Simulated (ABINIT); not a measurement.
# TePb (Fm-3m): G0W0 with ABINIT, start to end

Wanted: ground state, empty states, screening and self-energy for TePb (Fm-3m).

Program: ABINIT 10.8.3. Level of theory: PBE and many-body steps on it, plane waves. Results are calculated unless marked as measured.

**What was measured.**

- Gap 0.19 eV: electronic band gap at 4 K; 4 K; bulk crystal (quoted in “Lattice Properties of PbX (X = S, Se, Te): Experimental Studies and ab initio Calculations Including Spin-Orbit Effects”, 2008, arxiv:0808.3152).

- Gap 0.37 eV: thermally activated gap from Seebeck maximum; Seebeck coefficient maximum; bulk crystal (Bridgman-grown p-type crystal, maximum near 450-500 K) (“Site-Specific Contributions to the Band Inversion in a Topological Crystalline Insulator”, 2015, arxiv:1506.06328).

- Gap 0.32 eV: direct gap at L; earlier experiment (Expt. column of Table 1); 300 K; bulk crystal (literature value) (quoted in “Electronic band structure of epitaxial PbTe (111) thin films observed by angle-resolved photoemission spectroscopy”, 2017, arxiv:1704.07516).

### 1. Set-up

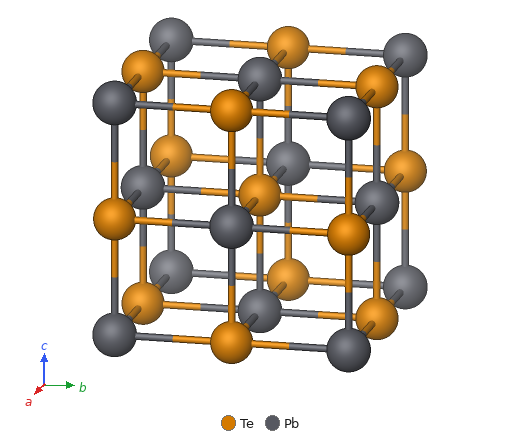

The starting structure, seen slightly off an axis (tellurium orange, lead dark grey). This picture shows the conventional cell, with its axes. Some periodic images of atoms are drawn too.

The cell and positions come from the Crystallography Open Database and are kept as given unless a step says otherwise. Spin-orbit coupling is left out unless a step names it.

### 2. Ground state

This step: ABINIT 10.8.3; DFT, PBE, plane waves, norm-conserving pseudopotentials.

The ground-state density comes first.

run.abi

```
acell 3*1.0 Angstrom
rprim 
  -0.000000000000 3.231000000000 3.231000000000
  3.231000000000 0.000000000000 3.231000000000
  3.231000000000 3.231000000000 0.000000000000
ntypat 2
znucl 52 82
natom 2
typat 1 2
xred 
  0.500000000000 0.500000000000 0.500000000000
  0.000000000000 0.000000000000 0.000000000000
pp_dirpath "pseudos"
pseudos "Te.upf, Pb.upf"
ecut 39
ngkpt 6 6 6
nshiftk 1
shiftk 0 0 0
kptopt 1
chksymbreak 0
nband 28
occopt 1
tolvrs 1e-10
nstep 60
prtwf 0
optforces 0
optstress 0
indata_prefix "in"
outdata_prefix "out"
tmpdata_prefix "tmp"
```

The run is started by

```sh
OMP_NUM_THREADS=1 mpirun -n 8 abinit run.abi > log
```

Numbers of over 12 decimals in the logs are rounded to 6 here.

What it wrote:

```text
.Version 10.8.3 of ABINIT. v10.8.2 released Aug 2026.

 Symmetries : space group Fm -3 m (#225); Bravais cF (face-center cubic)
================================================================================
 Values of the parameters that define the memory need of the present run
     intxc =       0    ionmov =       0      iscf =       7    lmnmax =       8
     lnmax =       8     mgfft =      50  mpssoang =       4    mqgrid =    3001
     natom =       2  nloc_mem =       1    nspden =       1   nspinor =       1
    nsppol =       1      nsym =      48    n1xccc =    2501    ntypat =       2
    occopt =       1   xclevel =       2
-    mband =          28        mffmem =           1         mkmem =           2
       mpw =        5330          nfft =      125000          nkpt =          16
================================================================================
  Rough estimation (10% accuracy) of disk space for files :
================================================================================

--------------------------------------------------------------------------------
------------- Echo of variables that govern the present computation ------------
--------------------------------------------------------------------------------
 -outvars: echo values of preprocessed input variables --------
            acell      1.8897261259E+00  1.8897261259E+00  1.8897261259E+00 Bohr

      chksymbreak           0
             ecut      3.90000000E+01 Hartree
-          fftalg         312

              ixc     -101130
              kpt      0.00000000E+00  0.00000000E+00  0.00000000E+00
                       1.66666667E-01  0.00000000E+00  0.00000000E+00
                       3.33333333E-01  0.00000000E+00  0.00000000E+00
                       5.00000000E-01  0.00000000E+00  0.00000000E+00
                       1.66666667E-01  1.66666667E-01  0.00000000E+00
                       3.33333333E-01  1.66666667E-01  0.00000000E+00
                       5.00000000E-01  1.66666667E-01  0.00000000E+00
                      -3.33333333E-01  1.66666667E-01  0.00000000E+00
                      -1.66666667E-01  1.66666667E-01  0.00000000E+00
   [... 5 further rows ...]
                      -3.33333333E-01  3.33333333E-01  1.66666667E-01
                      -3.33333333E-01  5.00000000E-01  1.66666667E-01
         kptrlatt        6    0    0      0    6    0      0    0    6
          kptrlen      5.18086259E+01
P           mkmem           2
            natom           2
            nband          28
            ngfft          50      50      50
             nkpt          16
            nstep          60
             nsym          48
           ntypat           2
              occ      2.000000  2.000000  2.000000  2.000000  2.000000  2.000000
                       2.000000  2.000000  2.000000  2.000000  2.000000  2.000000
                       2.000000  2.000000  2.000000  2.000000  2.000000  2.000000
                       2.000000  2.000000  2.000000  2.000000  2.000000  0.000000
                       0.000000  0.000000  0.000000  0.000000
        optforces           0
        optstress           0
            prtwf           0
            rprim     -0.0000000000E+00  3.2310000000E+00  3.2310000000E+00
[...]
spgroup         225

           tolvrs      1.00000000E-10

             xred      5.0000000000E-01  5.0000000000E-01  5.0000000000E-01
[...]
znucl       52.00000   82.00000

================================================================================

 chkinp: Checking input parameters for consistency.

================================================================================
== DATASET  1 ==================================================================
-   mpi_nproc: 8, omp_nthreads: 1 (-1 if OMP is not activated)

--- !DatasetInfo
iteration_state: {dtset: 1, }
dimensions: {natom: 2, nkpt: 16, mband: 28, nsppol: 1, nspinor: 1, nspden: 1, mpw: 5330, }
cutoff_energies: {ecut:  39.0, pawecutdg:  -1.0, }
electrons: {nelect:   4.60000000E+01, charge:   0.00000000E+00, occopt:   1.00000000E+00, tsmear:   1.00000000E-02, }

 Real(R)+Recip(G) space primitive vectors, cartesian coordinates (Bohr,Bohr^-1):
 R(1)=  0.0000000  6.1057051  6.1057051  G(1)= -0.0818906  0.0818906  0.0818906
 R(2)=  6.1057051  0.0000000  6.1057051  G(2)=  0.0818906 -0.0818906  0.0818906
 R(3)=  6.1057051  6.1057051  0.0000000  G(3)=  0.0818906  0.0818906 -0.0818906
 Unit cell volume ucvol=  4.5523692E+02 bohr^3
 Angles (23,13,12)=  6.00000000E+01  6.00000000E+01  6.00000000E+01 degrees

 getcut: wavevector=  0.0000  0.0000  0.0000  ngfft=  50  50  50
         ecut(hartree)=     39.000   => boxcut(ratio)=   2.06061

--- Pseudopotential description ------------------------------------------------
- Te Generated using ONCVPSP code by D. R. Hamann
- 52.00000  24.00000  220131                  znucl, zion, pspdat
12 -101130 3 -1 1294                          pspcod,pspxc,lmax,lloc,mmax
     nproj     2     2     2     2
  pspatm : epsatm=   28.89495404
         --- l  ekb(1:nproj) -->
[...]
pspatm: atomic psp has been read  and splines computed

- Pb Generated using ONCVPSP code by D. R. Hamann
- 82.00000  22.00000  220131                  znucl, zion, pspdat
12 -101130 3 -1 1692                          pspcod,pspxc,lmax,lloc,mmax
     nproj     2     2     2     1
  pspatm : epsatm=   27.21822286
         --- l  ekb(1:nproj) -->
[...]
2    3.424574    0.432546
             3    9.337611
 pspatm: atomic psp has been read  and splines computed

   2.58120614E+03                                ecore*ucvol(ha*bohr**3)
--------------------------------------------------------------------------------

_setup2: Arith. and geom. avg. npw (full set) are    5295.940    5295.913

================================================================================

--- !BeginCycle
iteration_state: {dtset: 1, }
solver: {iscf: 7, nstep: 60, nline: 4, wfoptalg: 0, }
tolerances: {tolvrs: 1.00E-10, }

     iter   Etot(hartree)      deltaE(h)  residm     vres2
 ETOT  1  -489.75513023802    -4.898E+02 4.680E-01 1.026E+02
 ETOT  2  -490.29503621248    -5.399E-01 8.011E-03 3.748E+01
 ETOT  3  -490.30286741248    -7.831E-03 6.513E-04 6.436E-01
 ETOT  4  -490.30296971567    -1.023E-04 2.987E-04 2.769E-02
 ETOT  5  -490.30296999986    -2.842E-07 1.499E-02 8.759E-03
 ETOT  6  -490.30297107644    -1.077E-06 1.814E-03 2.851E-04
 ETOT  7  -490.30297110890    -3.246E-08 2.783E-04 3.583E-06
 ETOT  8  -490.30297110969    -7.925E-10 1.361E-05 2.931E-07
 ETOT  9  -490.30297110977    -7.361E-11 4.248E-06 1.094E-08
 ETOT 10  -490.30297110976     9.777E-12 3.589E-06 6.541E-12

 At SCF step   10       vres2   =  6.54E-12 < tolvrs=  1.00E-10 =>converged.

--- !ResultsGS
iteration_state: {dtset: 1, }
comment   : Summary of ground state results
lattice_vectors:
- [ -0.0000000,   6.1057051,   6.1057051, ]
- [  6.1057051,   0.0000000,   6.1057051, ]
- [  6.1057051,   6.1057051,   0.0000000, ]
lattice_lengths: [   8.63477,    8.63477,    8.63477, ]
lattice_angles: [ 60.000,  60.000,  60.000, ] # degrees, (23, 13, 12)
lattice_volume:   4.5523692E+02
convergence: {deltae:  9.777E-12, res2:  6.541E-12, residm:  3.589E-06, diffor:  0.000E+00, }
etotal    :  -4.90302971E+02
entropy   :   0.00000000E+00
fermie    :   2.65657788E-01
cartesian_stress_tensor: null
pressure_GPa: null
xred      :
- [  5.0000E-01,   5.0000E-01,   5.0000E-01, Te]
- [  0.0000E+00,   0.0000E+00,   0.0000E+00, Pb]
cartesian_forces: null
force_length_stats: {min: null, max: null, mean: null, }

 Integrated electronic density in atomic spheres:
 ------------------------------------------------
 Atom  Sphere_radius  Integrated_density
    1        2.00000         19.93984707
    2        2.00000         18.01506002
================================================================================

 ----iterations are completed or convergence reached----

 Mean square residual over all n,k,spin=   17.908E-09; max=  35.893E-07
 reduced coordinates (array xred) for    2 atoms
       0.500000000000      0.500000000000      0.500000000000
       0.000000000000      0.000000000000      0.000000000000
 rms dE/dt=  0.0000E+00; max dE/dt=  0.0000E+00; dE/dt below (all hartree)
    1       0.000000000000      0.000000000000      0.000000000000
    2       0.000000000000      0.000000000000      0.000000000000

 cartesian coordinates (angstrom) at end:
    1      3.231000     3.231000     3.231000
    2      0.000000     0.000000     0.000000
 length scales=  1.889726125908  1.889726125908  1.889726125908 bohr
              =  1.000000000000  1.000000000000  1.000000000000 angstroms
 prteigrs : about to open file out_EIG
 Fermi (or HOMO) energy (hartree) =   0.26566   Average Vxc (hartree)=  -0.36111
 Eigenvalues (hartree) for nkpt=  16  k points:
 kpt#   1, nband= 28, wtk=  0.00463, kpt=  0.0000  0.0000  0.0000 (reduced coord)
  -5.57534   -4.86605   -3.73818   -3.73818   -3.73818   -2.72304   -2.72304   -2.72304
  -1.06294   -1.06294   -1.06272   -1.06272   -1.06272   -0.34908   -0.34908   -0.34878
  -0.34878   -0.34878   -0.17603    0.05977    0.21621    0.21621    0.21621    0.41558
   0.41558    0.41558    0.47988    0.47988
 prteigrs : prtvol=0 or 1, do not print more k-points.

--- !EnergyTerms
iteration_state     : {dtset: 1, }
comment             : Components of total free energy in Hartree
kinetic             :  1.53508955468973E+02
hartree             :  1.59465928395627E+02
xc                  : -7.01572334167296E+01
Ewald energy        : -2.46110466109424E+02
psp_core            :  5.67002818078489E+00
local_psp           : -4.92244295250950E+02
non_local_psp       : -4.35888378038190E-01
total_energy        : -4.90302971109756E+02
total_energy_eV     : -1.33418235244196E+04
band_energy         : -7.29033197499027E+01

== END DATASET(S) ==============================================================
================================================================================

 -outvars: echo values of variables after computation  --------
           etotal     -4.9030297111E+02
            nband          28
             nkpt          16
          spgroup         225
 [... the other variables as echoed above ...]

 Calculation completed.
```

Elapsed: 8 s, on 8 MPI ranks of AMD EPYC 9R45, shared host; peak memory 0.77 GiB; 62 s of CPU time.

This step gave:

```
total energy               : -13341.8235 eV
gap                        : 0.7388 eV
k of the valence top       : 0.5, 0, 0
k of the conduction bottom : 0.5, 0, 0
least direct gap           : 0.7388 eV
```

The gap is direct, at (0.500, 0.000, 0.000).

[end of part 1 of 3]

[Paths, hosts, dates, memory and timing lines, banners, echoed tables and standing remarks are left out of the program output.]

[Logs are printed without paths, hosts, clocks, repeated set-up lines and the standing remarks that a program may print on its own settings, such as how far it seeks lower states.]

[Runs of the session that timed out or met a known fault of the program may be left out.]

[Hosts, paths, dates, database ids (printed as entryN), source tags and the programs' standing remarks are cut or masked in the printed files.]

[G0W0 gaps are taken among the corrected bands and points alone; a level outside them can change the order at an edge.]

[Where the unnamed code stands beside ABINIT at settings called matched, ABINIT's density can come from a denser mesh and the files from another edition; pairs whose starting gaps differed by over 0.03 eV were left out, so agreement reads better than it is.]
